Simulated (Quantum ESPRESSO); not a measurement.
# Collinear magnetic orders of CoTe2 (Mattagamite) with Quantum ESPRESSO

Wanted: the moments of CoTe2 (Mattagamite) and the energy of each order that was tried.

Program: Quantum ESPRESSO 7.5. Level of theory: PBEsol; plane waves with GBRV 1.5 PBEsol potentials, no spin-orbit coupling. Results are calculated unless marked as measured.

The database entry behind the starting cell is an old determination (1938), so it need not match the best structure at ambient conditions.

**1. Set-up**

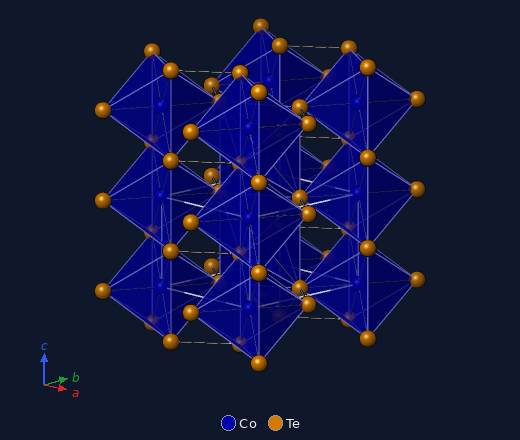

Start, viewed from a free direction; cobalt blue, tellurium orange. 1×1×2 cells are drawn. Some periodic images of atoms are drawn too.

As a file:

```cif
data_structure
_symmetry_space_group_name_H-M 'P 1'
_symmetry_Int_Tables_number 1
_cell_length_a 5.3010
_cell_length_b 6.2980
_cell_length_c 3.8820
_cell_angle_alpha 90.000
_cell_angle_beta 90.000
_cell_angle_gamma 90.000
_cell_volume 129.60
loop_
_atom_site_label
_atom_site_type_symbol
_atom_site_fract_x
_atom_site_fract_y
_atom_site_fract_z
_atom_site_occupancy
Co1 Co 0.00000 0.00000 0.00000 1
Co2 Co 0.50000 0.50000 0.50000 1
Te3 Te 0.22000 0.36000 0.00000 1
Te4 Te 0.28000 0.86000 0.50000 1
Te5 Te 0.78000 0.64000 0.00000 1
Te6 Te 0.72000 0.14000 0.50000 1
```

The cell comes from the Crystallography Open Database.

**2. Run 1 (ferro ++)**

The signs are those of the starting moments on the seeded atoms, the atoms that are given a moment.

The input, pw.in:

```
&CONTROL
  calculation = 'scf'
  prefix = 'pwscf'
  outdir = './tmp'
  pseudo_dir = './pseudo'
  disk_io = 'nowf'
/
&SYSTEM
  ibrav = 0
  nat = 6
  ntyp = 2
  ecutwfc = 40
  ecutrho = 280
  nbnd = 42
  occupations = 'smearing'
  smearing = 'fd'
  degauss = 0.00367493
  nspin = 2
  starting_magnetization(1) = 0.1765
  starting_magnetization(2) = 0
/
&ELECTRONS
  conv_thr = 1.2d-08
  electron_maxstep = 150
  mixing_beta = 0.3
/
ATOMIC_SPECIES
Co     58.9332 co_pbesol_v1.2.uspp.F.UPF
Te    127.6000 te_pbesol_v1.uspp.F.UPF
CELL_PARAMETERS angstrom
   5.3010000000    0.0000000000    0.0000000000
   0.0000000000    6.2980000000    0.0000000000
   0.0000000000    0.0000000000    3.8820000000
ATOMIC_POSITIONS crystal
Co      0.0000000000    0.0000000000    0.0000000000
Co      0.5000000000    0.5000000000    0.5000000000
Te      0.2200000000    0.3600000000    0.0000000000
Te      0.2800000000    0.8600000000    0.5000000000
Te      0.7800000000    0.6400000000    0.0000000000
Te      0.7200000000    0.1400000000    0.5000000000
K_POINTS automatic
6 6 6 0 0 0
```

On the command line:

```sh
> OMP_NUM_THREADS=1 mpirun -n 4 pw.x -nk 4 -in pw.in > pw.out
```

Output:

```text
Program PWSCF v.7.5 starts

     Message from routine setup:
     using ibrav=0 with symmetry is DISCOURAGED, use correct ibrav instead

     K-points division:     npool     =       4
     Subspace diagonalization in iterative solution of the eigenvalue problem:

     G-vector sticks info
     --------------------
     sticks:   dense  smooth     PW     G-vecs:    dense   smooth      PW
     Sum        2655    1519    453                69181    29823    4873

     Using Slab Decomposition

     bravais-lattice index     =            0
     lattice parameter (alat)  =      10.0174  a.u.
     unit-cell volume          =     874.6063 (a.u.)^3
     number of atoms/cell      =            6
     number of atomic types    =            2
     number of electrons       =        58.00
     number of Kohn-Sham states=           42
     kinetic-energy cutoff     =      40.0000  Ry
     charge density cutoff     =     280.0000  Ry
     scf convergence threshold =      1.2E-08
     mixing beta               =       0.3000
     number of iterations used =            8  plain     mixing
     Exchange-correlation= SLA  PW   PSX  PSC
                           (   1   4  10   8   0   0   0)

     celldm(1)=  10.017438  celldm(2)=   0.000000  celldm(3)=   0.000000
     celldm(4)=   0.000000  celldm(5)=   0.000000  celldm(6)=   0.000000

     crystal axes: (cart. coord. in units of alat)
               a(1) = (   1.000000   0.000000   0.000000 )
               a(2) = (   0.000000   1.188078   0.000000 )
               a(3) = (   0.000000   0.000000   0.732315 )

     reciprocal axes: (cart. coord. in units 2 pi/alat)
               b(1) = (  1.000000  0.000000  0.000000 )
               b(2) = (  0.000000  0.841696  0.000000 )
               b(3) = (  0.000000  0.000000  1.365533 )

     PseudoPot. # 1 for Co read from file:
     co_pbesol_v1.2.uspp.F.UPF
     Pseudo is Ultrasoft + core correction, Zval = 17.0
     Generated by new atomic code, or converted to UPF format
     Using radial grid of  863 points,  6 beta functions with:
                l(1) =   0
                l(2) =   0
                l(3) =   1
                l(4) =   1
                l(5) =   2
                l(6) =   2
     Q(r) pseudized with  8 coefficients,  rinner =    1.200   1.200   1.200
                                                       1.200   1.200

     PseudoPot. # 2 for Te read from file:
     te_pbesol_v1.uspp.F.UPF
     Pseudo is Ultrasoft + core correction, Zval =  6.0
     Generated by new atomic code, or converted to UPF format
     Using radial grid of  891 points,  5 beta functions with:
                l(1) =   0
                l(2) =   0
                l(3) =   1
                l(4) =   1
                l(5) =   2
     Q(r) pseudized with  6 coefficients,  rinner =    1.800   1.800   1.800
                                                       1.800   1.800

     atomic species   valence    mass     pseudopotential
     Co               17.00    58.93320     Co( 1.00)
     Te                6.00   127.60000     Te( 1.00)

     Starting magnetic structure
     atomic species   magnetization
     Co              0.176
     Te              0.000

      8 Sym. Ops., with inversion, found ( 4 have fractional translation)

   Cartesian axes

     site n.     atom                  positions (alat units)
         1        Co     tau(   1) = (   0.0000000   0.0000000   0.0000000  )
         2        Co     tau(   2) = (   0.5000000   0.5940389   0.3661573  )
         3        Te     tau(   3) = (   0.2200000   0.4277080   0.0000000  )
         4        Te     tau(   4) = (   0.2800000   1.0217468   0.3661573  )
         5        Te     tau(   5) = (   0.7800000   0.7603697   0.0000000  )
         6        Te     tau(   6) = (   0.7200000   0.1663309   0.3661573  )

     number of k points=    64  Fermi-Dirac smearing, width (Ry)=  0.0037
                       cart. coord. in units 2pi/alat
        k(    1) = (   0.0000000   0.0000000   0.0000000), wk =   0.0046296
        k(    2) = (   0.0000000   0.0000000   0.2275889), wk =   0.0092593
        k(    3) = (   0.0000000   0.0000000   0.4551777), wk =   0.0092593
        k(    4) = (   0.0000000   0.0000000  -0.6827666), wk =   0.0046296
        k(    5) = (   0.0000000   0.1402826   0.0000000), wk =   0.0092593
        [... 59 further k-points ...]

     Dense  grid:    69181 G-vectors     FFT dimensions: (  54,  64,  40)

     Smooth grid:    29823 G-vectors     FFT dimensions: (  48,  48,  30)

     Check: negative core charge=   -0.000006
     Generating pointlists ...
     new r_m :   0.1984 (alat units)  1.9875 (a.u.) for type    1
     new r_m :   0.1984 (alat units)  1.9875 (a.u.) for type    2

     Initial potential from superposition of free atoms

     starting charge      55.9992, renormalised to      58.0000
     Starting wfcs are   42 randomized atomic wfcs

     Self-consistent Calculation

     iteration #  1     ecut=    40.00 Ry     beta= 0.30
     Davidson diagonalization with overlap
     ethr =  1.00E-02,  avg # of iterations =  5.1

     total energy              =    -694.91796163 Ry
     estimated scf accuracy    <      19.36038032 Ry

     total magnetization       =     4.70 Bohr mag/cell
     absolute magnetization    =     5.01 Bohr mag/cell

     iteration #  2     ecut=    40.00 Ry     beta= 0.30
     Davidson diagonalization with overlap
     ethr =  1.00E-02,  avg # of iterations =  3.0

     total energy              =    -701.50842942 Ry
     estimated scf accuracy    <      27.67802398 Ry

     total magnetization       =     0.27 Bohr mag/cell
     absolute magnetization    =     0.36 Bohr mag/cell

     iteration #  3     ecut=    40.00 Ry     beta= 0.30
     Davidson diagonalization with overlap
     ethr =  1.00E-02,  avg # of iterations =  2.0

     total energy              =    -702.17379329 Ry
     estimated scf accuracy    <       4.91594708 Ry

     total magnetization       =     0.80 Bohr mag/cell
     absolute magnetization    =     1.25 Bohr mag/cell

     [... further iterations left out ...]

     iteration # 19     ecut=    40.00 Ry     beta= 0.30
     Davidson diagonalization with overlap
     ethr =  2.68E-09,  avg # of iterations =  2.3

     total energy              =    -702.36385078 Ry
     estimated scf accuracy    <       0.00000036 Ry

     total magnetization       =     0.66 Bohr mag/cell
     absolute magnetization    =     0.75 Bohr mag/cell

     iteration # 20     ecut=    40.00 Ry     beta= 0.30
     Davidson diagonalization with overlap
     ethr =  6.14E-10,  avg # of iterations =  3.5

     total energy              =    -702.36384872 Ry
     estimated scf accuracy    <       0.00000007 Ry

     total magnetization       =     0.64 Bohr mag/cell
     absolute magnetization    =     0.73 Bohr mag/cell

     iteration # 21     ecut=    40.00 Ry     beta= 0.30
     Davidson diagonalization with overlap
     ethr =  1.16E-10,  avg # of iterations =  4.6

     total energy              =    -702.36385273 Ry
     estimated scf accuracy    <       0.00000002 Ry

     total magnetization       =     0.62 Bohr mag/cell
     absolute magnetization    =     0.71 Bohr mag/cell

     iteration # 22     ecut=    40.00 Ry     beta= 0.30
     Davidson diagonalization with overlap
     ethr =  2.76E-11,  avg # of iterations =  4.6

     Magnetic moment per site  (integrated on atomic sphere of radius R)
     atom   1 (R=0.198)  charge= 15.7814  magn=  0.3093
     atom   2 (R=0.198)  charge= 15.7814  magn=  0.3093
     atom   3 (R=0.198)  charge=  2.7097  magn=  0.0037
     atom   4 (R=0.198)  charge=  2.7097  magn=  0.0037
     atom   5 (R=0.198)  charge=  2.7097  magn=  0.0037
     atom   6 (R=0.198)  charge=  2.7097  magn=  0.0037

     End of self-consistent calculation

     Number of k-points >= 100: set verbosity='high' to print the bands.

     the Fermi energy is    10.5537 ev

!    total energy              =    -702.36385411 Ry
     estimated scf accuracy    <          1.4E-09 Ry
     smearing contrib. (-TS)   =      -0.00299900 Ry
     internal energy E=F+TS    =    -702.36085511 Ry

     The total energy is F=E-TS. E is the sum of the following terms:
     one-electron contribution =    -537.61447854 Ry
     hartree contribution      =     295.57026385 Ry
     xc contribution           =    -122.38720327 Ry
     ewald contribution        =    -337.92943714 Ry

     total magnetization       =     0.63 Bohr mag/cell
     absolute magnetization    =     0.72 Bohr mag/cell

     convergence has been achieved in  22 iterations

=------------------------------------------------------------------------------=
   JOB DONE.
=------------------------------------------------------------------------------=
```

The job ended after 100 s (4 MPI ranks of Intel Xeon 6975P-C (Granite Rapids), shared host; peak memory 0.98 GiB; 6.6 min of CPU time).

Spin moment in the atom's sphere by atom:

```csv
atom,spin moment in the atom's sphere (μB)
Co1,0.309
Co2,0.309
Te3,0.004
Te4,0.004
Te5,0.004
Te6,0.004
```

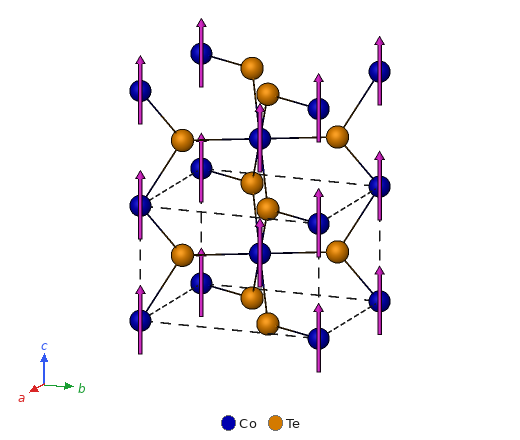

Spin moment in the atom's sphere as arrows, the longest 0.309 μB. Up and down stand for the sign. Arrows give size and sign along the axis of quantisation, drawn up and down the page. 1×1×2 cells are drawn. Some periodic images of atoms are drawn too.

Numbers from this step:

* smearing term TS: 0.04080 eV
* magnetization: 0.63 μB
* absolute magnetization: 0.722 μB
* final state: ferromagnetic

(Continued in part 2 of 2.)

[Logs and program files are shortened in this print: banners, set-up blocks, solver, clock and traceback lines can be left out without a mark of their own.]

[Logs are printed without paths, hosts, clocks, repeated set-up lines and the standing remarks that a program may print on its own settings, such as how far it seeks lower states.]

[Hosts, paths, dates, database ids (printed as entryN), source tags and the programs' standing remarks are cut or masked in the printed files.]

[Where a cell is said to come from a database of computed structures, the database is the Materials Project.]
